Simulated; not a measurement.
**Run report: Si2H5O3F (charge +1), single-point calculation**

The run: single-point calculation of Si2H5O3F, charge +1, multiplicity 2. Method and program: ROKS SPW92/def2-SVP.

The geometry comes from this level: PBE0-D4/def2-TZVP. Figures and captions count atoms from 1; the log counts them from 0 in places.

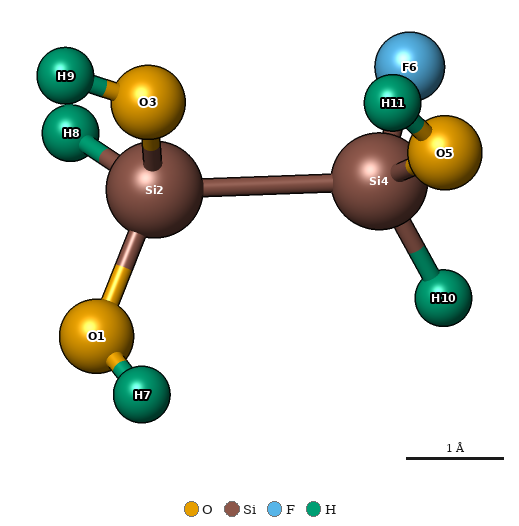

*The structure as given in the input (ball-and-stick view, seen at a tilt; atoms are numbered from 1 in the order of the input).*

Bond lengths as drawn: F–Si 1.60 Å, H–O 0.96 Å, H–Si 1.48 Å, O–Si 1.64 to 1.66 Å and Si–Si 2.35 Å.

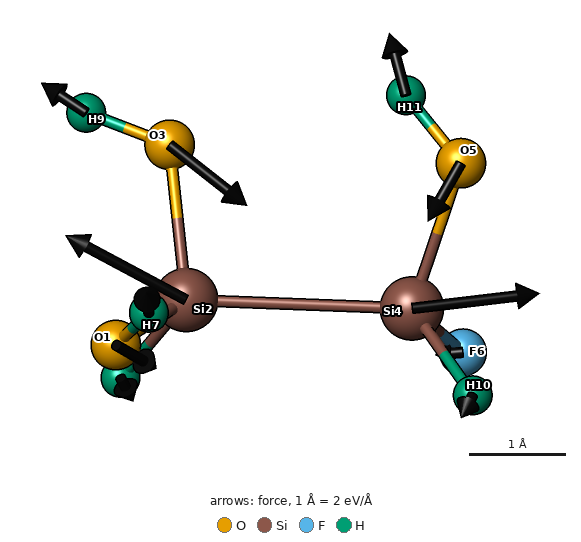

*Forces on the atoms as black arrows (ball-and-stick view, seen at a tilt; atoms are numbered from 1 in the order of the input).*

The largest act on Si2 (2.88 eV/Å); Si4 (2.70 eV/Å); O3 (2.10 eV/Å); O1 (1.53 eV/Å), among others. The geometry is not a stationary point of this energy.

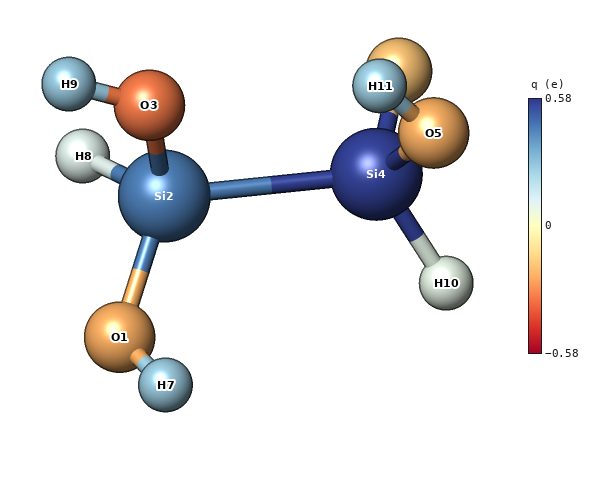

*Mulliken charges, as the colour of each atom (ball-and-stick view, seen at a tilt; atoms are numbered from 1 in the order of the input; Mulliken charges depend strongly on the basis).*

By element: O −0.32 to −0.22, Si +0.44 to +0.55, F −0.17 and H +0.09 to +0.26 e.

The input and output of the run follow.

## The input
```yaml
crystal:
  periodic: [false, false, false]
  atoms:
    - {symbol: O, position_ang: [-1.791061, -0.631553, 1.169454]}
    - {symbol: Si, position_ang: [-1.013831, 0.016851, -0.127509]}
    - {symbol: O, position_ang: [-0.631039, 1.614908, 0.078129]}
    - {symbol: Si, position_ang: [1.161546, -0.815679, -0.470843]}
    - {symbol: O, position_ang: [2.183445, 0.255001, 0.230103]}
    - {symbol: F, position_ang: [1.426792, -0.915481, -2.048130]}
    - {symbol: H, position_ang: [-1.308652, -0.711534, 1.993893]}
    - {symbol: H, position_ang: [-1.990213, -0.150938, -1.231757]}
    - {symbol: H, position_ang: [-1.340990, 2.259729, 0.097549]}
    - {symbol: H, position_ang: [1.492372, -2.144773, 0.093428]}
    - {symbol: H, position_ang: [1.876929, 1.166368, 0.236284]}
basis:
  gaussian: {orbitals: def2-SVP}
total_charge: 1
magnetization: {spin_polarized: false, initial_magnetization: 1}
hamiltonian: {xc: {name: SPW92}}
accuracy: high
output: {forces: true}
```

Launch command:
```bash
dft run in.yaml --threads 4 --pin off --events-out ev --progress --plain --max-ram 10444MiB
```

## Log
```
Functional definition: SPW92
  name "SPW92"
  cite "Dirac, Proc. Camb. Phil. Soc. 26, 376 (1930) doi:10.1017/S0305004100016108"
  cite "Slater, Phys. Rev. 81, 385 (1951) doi:10.1103/PhysRev.81.385"
  cite "Perdew & Wang, Phys. Rev. B 45, 13244 (1992) doi:10.1103/PhysRevB.45.13244"
  exchange = slater_x
  correlation = pw_c
2508 factors; integrals over basis functions are off by at most 7.9e-9 eV
mean field evaluation 1: about -24526.8380 eV, gradient 1.2e2 eV
mean field evaluation 2: about -24526.8218 eV, gradient 1.2e2 eV
mean field evaluation 4: about -24548.5693 eV, gradient 4.1e1 eV
mean field evaluation 8: about -24553.2904 eV, gradient 8.5e0 eV
mean field evaluation 16: about -24553.4493 eV, gradient 5.3e-2 eV
mean field evaluation 32: about -24553.4493 eV, gradient 1.6e-8 eV
mean field evaluation 64: about -24487.3174 eV, gradient 1.1e2 eV
mean field -24553.44928629 eV, -902.3226183454 hartree, gradient 1.6e-8 eV, S^2 0.750000; 6 other end points of the search recorded, 0 dependent functions left out
the calculation of the forces begins
reference -24553.44929001 eV, -902.3226184823 hartree; 33, 32 occupied and 84, 85 virtual orbitals, 2508 factors
Total energy: -24553.44929001 eV, -902.3226184823 hartree
Atom 0 at    -1.791061    -0.631553     1.169454 Å, force     0.566371    -0.323283    -1.384243 eV/Å
Atom 1 at    -1.013831     0.016851    -0.127509 Å, force    -1.886444     1.912747     1.035361 eV/Å
Atom 2 at    -0.631039     1.614908     0.078129 Å, force     1.097710    -1.765120    -0.285041 eV/Å
Atom 3 at     1.161546    -0.815679    -0.470843 Å, force     2.606293    -0.490594    -0.513295 eV/Å
Atom 4 at     2.183445     0.255001     0.230103 Å, force    -1.064400    -0.949351    -0.028989 eV/Å
Atom 5 at     1.426792    -0.915481    -2.048130 Å, force    -0.576164     0.160297     0.010018 eV/Å
Atom 6 at    -1.308652    -0.711534     1.993893 Å, force     0.163547    -0.039793     1.383804 eV/Å
Atom 7 at    -1.990213    -0.150938    -1.231757 Å, force     0.051433    -0.373033    -0.643032 eV/Å
Atom 8 at    -1.340990     2.259729     0.097549 Å, force    -0.685078     0.947212     0.078122 eV/Å
Atom 9 at     1.492372    -2.144773     0.093428 Å, force    -0.378525    -0.476618     0.255174 eV/Å
Atom 10 at     1.876929     1.166368     0.236284 Å, force     0.105257     1.397536     0.092121 eV/Å
Dipole moment:    -0.464133     0.189728     0.438977 e Å
```

## Summary

```json
{"quantity": "outcome", "value": "converged"}
{"quantity": "total energy", "value": "−24553.4493 eV"}
{"quantity": "⟨S²⟩", "value": "0.750"}
{"quantity": "SCF solution under orbital rotations", "value": "stable"}
{"quantity": "largest force (length of the vector)", "value": "2.879 eV/Å"}
{"quantity": "hardware", "value": "4 threads of Arm Neoverse V2, 23 GiB of memory available, shared host"}
{"quantity": "wall time", "value": "4.6 s (CPU time 17 s)"}
{"quantity": "peak memory", "value": "0.42 GiB"}
```
